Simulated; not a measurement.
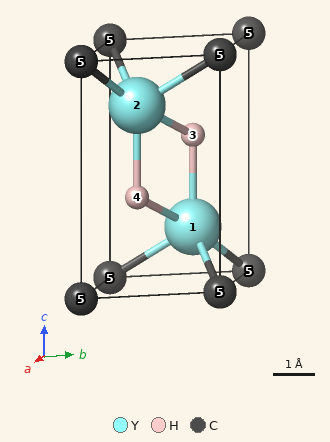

Figure 1. The input geometry (ball-and-stick view of the cell of the calculation, seen slightly off an axis; atoms are numbered from 1 in the order of the input). An atom can appear more than once, as a periodic image.

**Single-point calculation, with input and output: Y2H2C**

The run: single-point calculation of Y2H2C (5 atoms in the cell). Method and program: DFT, PBEsol, plane waves, PAW, no spin polarisation.

The structure derives from an entry of the Crystallography Open Database. Figures and captions count atoms from 1; the log counts them from 0 in places.

Input
```yaml
crystal:
  lattice:
    - [3.657098848578, 0.0, 0.0]
    - [-1.828549424289, 3.167140507019, 0.0]
    - [0.0, 0.0, 5.9923785833]
  atoms:
    - { symbol: "Y", position: [0.3333333333333, 0.6666666666667, 0.224676701] }
    - { symbol: "Y", position: [0.6666666666667, 0.3333333333333, 0.775323299] }
    - { symbol: H, position: [0.3333333333333, 0.6666666666667, 0.6118569856] }
    - { symbol: H, position: [0.6666666666667, 0.3333333333333, 0.3881430144] }
    - { symbol: C, position: [0.0, 0.0, 0.0] }
basis:
  ecutwfc: 420
  ecutrho_ratio: 4
kpoints:
  mp_grid: { grid: [10, 10, 6] }
hamiltonian:
  xc: pbesol
scf:
  occupations: { method: gaussian, width: 0.05 }
output:
  forces: true
  stress: true
  write_density: true
  write_potential: true
  elf: true
  volumetric_format: npy
```

Command:
```bash
dft run input.yaml --threads 8 --pin off --max-ram 15360MiB --backend cpu --events-out ev --progress --plain --runs-dir out
```

What the program printed
```
Engine: dft, aarch64-unknown-linux-gnu
Pseudopotentials: kind: paw
Pseudopotential: Y, paw, valence charge 11, recommended cutoff 420 eV (normal), Y.paw
Pseudopotential: H, paw, valence charge 1, recommended cutoff 420 eV (normal), H.paw
Pseudopotential: C, paw, valence charge 4, recommended cutoff 420 eV (normal), C.paw
Functional definition: PBEsol
  exchange = pbesol_x
  correlation = pbesol_c
Crystal: 5 atoms, lattice volume = 69.407 Å³
Basis set: ecut = 420 eV, 1353 PW (Γ), exchange–correlation on 50×50×90 points (8 copies of the dense FFT grid, shifted against one another)
Bands: 19, of which v1, the nominal top of the filled ones, is band 14 counted from 1 (13 counted from 0)
Symmetry: 12 space group operations
Space group: P-3m1 (ITA 164), of the structure as read, at distance tolerance 4.1e-5 Å
k-points: 72 of 600
Non-local potential: Y, projectors of the file, l = 0: 3, l = 1: 2, l = 2: 2, l = 3: 1
Non-local potential: H, projectors of the file, l = 0: 2, l = 1: 1
Non-local potential: C, projectors of the file, l = 0: 2, l = 1: 2, l = 2: 1
PAW form: soft (Blöchl's): semilocal exchange-correlation on the pseudo side does not see the compensation charge
PAW frozen core: Y, regenerated for the run's functional, and the local potential with it (the file was generated under x = pbe(κ = 0.804, μ = 0.2195149727645171), c = pbe(β = 0.06672455060314922))
PAW frozen core: C, regenerated for the run's functional, and the local potential with it (the file was generated under x = pbe(κ = 0.804, μ = 0.2195149727645171), c = pbe(β = 0.06672455060314922))
PAW one-centre angular grid: Y, 590 points (default); XC on 64 Gauss nodes
PAW one-centre angular grid: H, 110 points (default); XC on 64 Gauss nodes
PAW one-centre angular grid: C, 110 points (default); XC on 64 Gauss nodes
Initial density: superposition of atomic densities (neutral atoms: chi_scale 0, normalization atom), corrected by the library's trained network
Initial wavefunctions: pseudopotential atomic-orbital guess
Functional: x = pbesol(κ = 0.804, μ = 0.12345679012345678), c = pbesol(β = 0.046)
SCF iter   1: F=—  HF=-7871.039133 eV  |F-HF|=—  |Δ(HF+E_count)|=         —  Δρ=7.89e-3  dr2=5.04e-2  ethr=1.77e-3  ⟨swp⟩=5.3  Hψ=6117  notcnv=0
preconditioner: auto → Kerker (q_TF=auto, 2.345 Å⁻¹)  [metal: Δε(μ)=0.035 eV  Ē_g=15.619 eV  σ=0.050 eV  W_gap=0.38  n_scr=22 (ndim 8)  ℏωp=21.8 eV  f_vac=0.000  D(μ)=0.93/eV (n_scr^D=2)]
SCF iter   2: F=—  HF=-7871.026981 eV  |F-HF|=—  |Δ(HF+E_count)|=   1.22e-2  Δρ=2.58e-3  dr2=3.26e-3  ethr=1.80e-4  ⟨swp⟩=1.8  Hψ=2161  notcnv=0  defer=21
SCF iter   3: F=—  HF=-7871.026424 eV  |F-HF|=—  |Δ(HF+E_count)|=   5.57e-4  Δρ=1.06e-3  dr2=6.23e-4  ethr=1.17e-5  ⟨swp⟩=2.0  Hψ=1463  notcnv=0  defer=22
SCF iter   4: F=—  HF=-7871.026315 eV  |F-HF|=—  |Δ(HF+E_count)|=   1.09e-4  Δρ=1.44e-4  dr2=1.09e-5  ethr=2.22e-6  ⟨swp⟩=2.0  Hψ=1515  notcnv=0  defer=22
SCF iter   5: F=—  HF=-7871.026316 eV  |F-HF|=—  |Δ(HF+E_count)|=   7.83e-7  Δρ=3.59e-5  dr2=1.13e-6  ethr=3.91e-8  ⟨swp⟩=2.0  Hψ=1662  notcnv=0  defer=22
SCF iter   6: F=-7871.026316 eV  HF=-7871.026316 eV  |F-HF|=4.42e-8  |Δ(HF+E_count)|=   6.19e-9  Δρ=9.64e-6  dr2=9.78e-8  ethr=3.57e-10  ⟨swp⟩=9.4  Hψ=8483  notcnv=0
SCF 1 converged in 6 iterations: F = -7871.026316 eV  dr2 = 9.78e-8
  greatest PAW one-centre occupation: 0.993 electrons in one spin orbital (limit 2), on the Y atom at site 1 (counted from 0), in its partial waves of l = 0
```

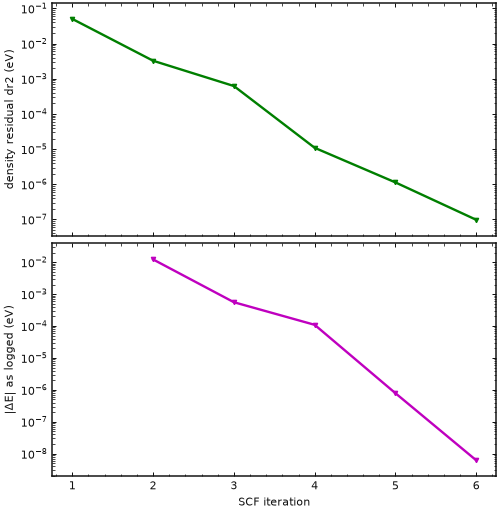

Figure 2. Convergence of the self-consistent field: density residual dr2 and size of the energy change against the SCF iteration. The residual falls at every step.

```
SCF converged after 6 iterations
Free energy (F): -7871.026316 eV
Harris-Foulkes:  -7871.026316 eV  (|F-HF|=4.42e-8)
Internal energy: -7871.025324 eV  (E = F + TS)
E sigma→0 (E₀):  -7871.025820 eV
Entropy (-TS):   -0.000992 eV (-0.198 meV/atom)
Fermi energy:    9.246909 eV
--- Per-component energies (eV) ---
  E_band       = -199.633360
  E_kinetic    = 724.888616
  E_local      = -1295.196789  (includes V_loc(G=0)·N_el)
  E_nonlocal   = 131.442809
  E_hartree    = 418.259924
  E_xc         = -410.687578
  E_vxc        = -481.216660  (∫ρ·V_xc dr)
  E_paw        = -5642.271294  (= ΣΔE_a)
  E_vpaw       = -116.069363  (= ΣTr[D̂ρ^β])
  E_aug_tail   = -0.002272  (compensation charges beyond the density's cutoff)
  E_ewald      = -1797.777385
  E_core_change = 0.318646  (= ΣΔE_core)
  E_smearing   = -0.000992  (= −TS)
  E_closure    = 0.000000  (closes the sum)
  Σ components = -7871.026316   (vs F -7871.026316, Δ=0.00e0)
--- Forces (eV/Å), atoms counted from 1 ---
  atom   1  Y      0.00000000     0.00000000     0.00662429
  atom   2  Y      0.00000000    -0.00000000    -0.00662429
  atom   3  H     -0.00000000     0.00000000    -0.01137736
  atom   4  H      0.00000000    -0.00000000     0.01137736
  atom   5  C      0.00000000    -0.00000000     0.00000000
  max |Σ_I F_I| component: 1.85e-17 eV/Å
--- Stress (GPa, compression-positive) ---
       -2.380903       0.000000       0.000000
        0.000000      -2.380903      -0.000000
        0.000000       0.000000      -2.277112
  P = ⅓ Tr σ = -2.3463 GPa (-23.463 kbar)
--- Band table (eV; the first three rows and the last of 72) ---
  k-point 0: bands = ["-32.0308", "-31.9556", "-12.4848", "-11.9133", "-11.9133", "-11.8351", "-11.8349", "-11.8349", "0.4704", "4.3972", "5.1498", "8.5787", "8.5787", "10.0942", "11.8122", "12.1458", "12.1458", "12.7947", "12.7947"]
  k-point 1: bands = ["-32.0280", "-31.9584", "-12.4529", "-11.9100", "-11.9100", "-11.8724", "-11.8382", "-11.8382", "0.5471", "4.0242", "5.6018", "8.5563", "8.5563", "9.5027", "12.0232", "12.0232", "12.3582", "12.9771", "12.9771"]
  k-point 2: bands = ["-32.0215", "-31.9650", "-12.3723", "-11.9637", "-11.9024", "-11.9024", "-11.8459", "-11.8459", "0.7179", "3.5574", "6.3450", "8.5137", "8.5137", "8.5282", "11.8246", "11.8246", "13.1205", "13.4720", "13.4720"]
  k-point 71: bands = ["-31.9530", "-31.9469", "-12.3537", "-12.3311", "-12.2427", "-12.0928", "-11.9298", "-11.9113", "1.4912", "5.3699", "5.8014", "7.5750", "7.9874", "8.3743", "10.3723", "11.9696", "12.1307", "13.2693", "15.1104"]
```

File v_z.tsv
```
# z_ang	v_es[eV]	v_tot[eV]
# format = dft-planar-average/11
# xc	pbesol
# density_cutoff_ev	1680
# datasets	Y=:simpson_from_first_knot:soft:shift=-662426	H=:simpson_from_first_knot:soft	C=:simpson_from_first_knot:soft:shift=-124771
# lattice	3.657098849	0.000000000	0.000000000
# lattice	-1.828549424	3.167140507	0.000000000
# lattice	0.000000000	0.000000000	5.992378583
# sites	5
# site	39	0.000000000	2.111427005	1.346347851
# site	39	1.828549424	1.055713502	4.646030732
# site	1	0.000000000	2.111427005	3.666478697
# site	1	1.828549424	1.055713502	2.325899887
# site	6	0.000000000	0.000000000	0.000000000
0.000000	4.203028e0	-6.722921e0
0.133164	4.461390e0	-6.437838e0
0.266328	5.076495e0	-5.796377e0
0.399492	5.534359e0	-5.373995e0
0.532656	5.343848e0	-5.687269e0
0.665820	4.232561e0	-6.987318e0
0.798984	2.491127e0	-8.971925e0
0.932148	6.678310e-1	-1.105654e1
1.065312	-8.648078e-1	-1.280276e1
1.198476	-1.938448e0	-1.399448e1
1.331640	-2.430182e0	-1.448500e1
1.464804	-2.332856e0	-1.426616e1
1.597968	-1.628960e0	-1.329059e1
1.731132	-4.098674e-1	-1.166297e1
1.864296	1.256474e0	-9.472779e0
1.997460	2.947468e0	-7.208188e0
2.130623	4.461368e0	-5.092738e0
2.263787	5.830558e0	-3.145592e0
2.396951	7.215161e0	-1.246286e0
2.530115	8.658977e0	5.226389e-1
2.663279	9.983032e0	1.983194e0
2.796443	1.082358e1	3.034074e0
2.929607	1.115519e1	3.497915e0
3.062771	1.115519e1	3.497915e0
3.195935	1.082358e1	3.034074e0
3.329099	9.983032e0	1.983194e0
3.462263	8.658977e0	5.226389e-1
3.595427	7.215161e0	-1.246286e0
3.728591	5.830558e0	-3.145592e0
3.861755	4.461368e0	-5.092738e0
3.994919	2.947468e0	-7.208188e0
4.128083	1.256474e0	-9.472779e0
4.261247	-4.098674e-1	-1.166297e1
4.394411	-1.628960e0	-1.329059e1
4.527575	-2.332856e0	-1.426616e1
4.660739	-2.430182e0	-1.448500e1
4.793903	-1.938448e0	-1.399448e1
4.927067	-8.648078e-1	-1.280276e1
5.060231	6.678310e-1	-1.105654e1
5.193395	2.491127e0	-8.971925e0
5.326559	4.232561e0	-6.987318e0
5.459723	5.343848e0	-5.687269e0
5.592887	5.534359e0	-5.373995e0
5.726051	5.076495e0	-5.796377e0
5.859215	4.461390e0	-6.437838e0
```

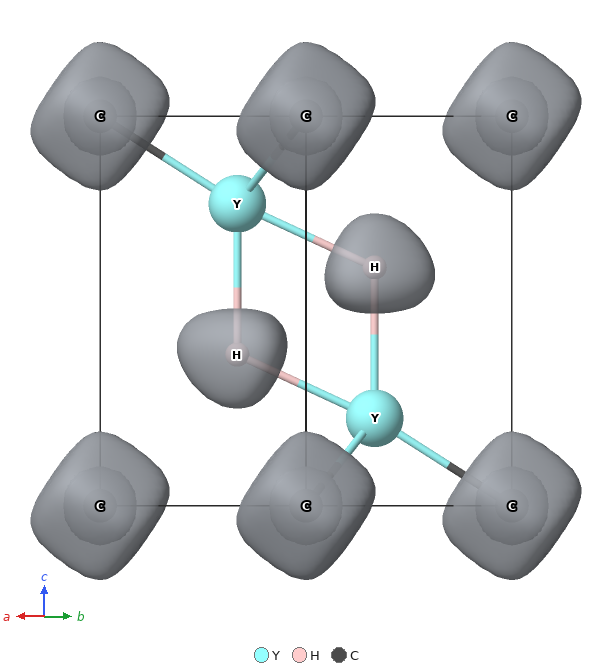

Figure 3. Isosurface of the electron localisation function at 0.75 (grey), seen along [110]. Core shells and regions of very low density are left out. Sticks mark near contacts. The outline is the cell set on symmetry axes. Profiles from the grid: Y–H (2.32 Å): the ELF climbs to about 1 towards the hydrogen, as it does in any bond to H. Y–C (2.50 Å): the ELF is about 0.20 at the midpoint. Core electrons are frozen (PAW), so the fields are smoothed inside the atomic spheres.

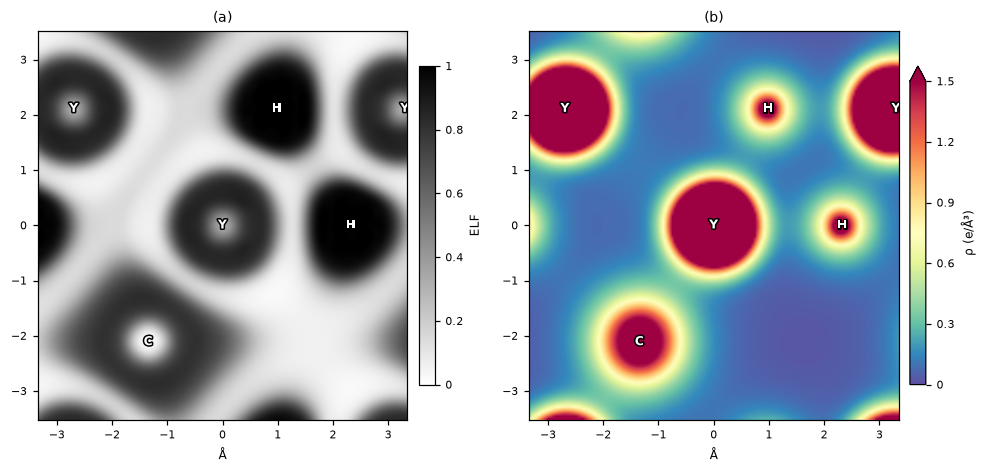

Figure 4. (a) ELF; (b) valence pseudo-density on the (110) plane of the conventional cell. Atoms in the plane: Y, H and C. Y–H (2.32 Å): the density is about 0.29 e/Å³ at the midpoint, with its minimum of 0.21 e/Å³ about 1.4 Å from Y; the ELF climbs to about 1 towards the hydrogen. Y–C (2.50 Å): ρ is about 0.33 e/Å³ halfway; the ELF is about 0.20 at the midpoint. Away from the nuclei the density in this plane falls to 0.03 e/Å³ at its lowest. The strong features right at Y lie inside the PAW spheres (semicore, d or f shells) and say nothing about bonding.

Summary

- outcome: converged
- space group (tolerance 0.01 Å): P-3m1 (164)
- electrons treated: 28
- free energy: −7871.0263 eV
- Fermi energy: 9.247 eV
- pressure: −2.35 GPa
- largest force (length of the vector): 0.011 eV/Å
- hardware: 8 threads of Arm Neoverse V2, 24 GiB of memory available, shared host
- wall time: 0.93 s (CPU time 5.6 s)
- peak memory: 0.45 GiB

Notes

Settings chosen away from the usual ones: hamiltonian.xc = "pbesol".
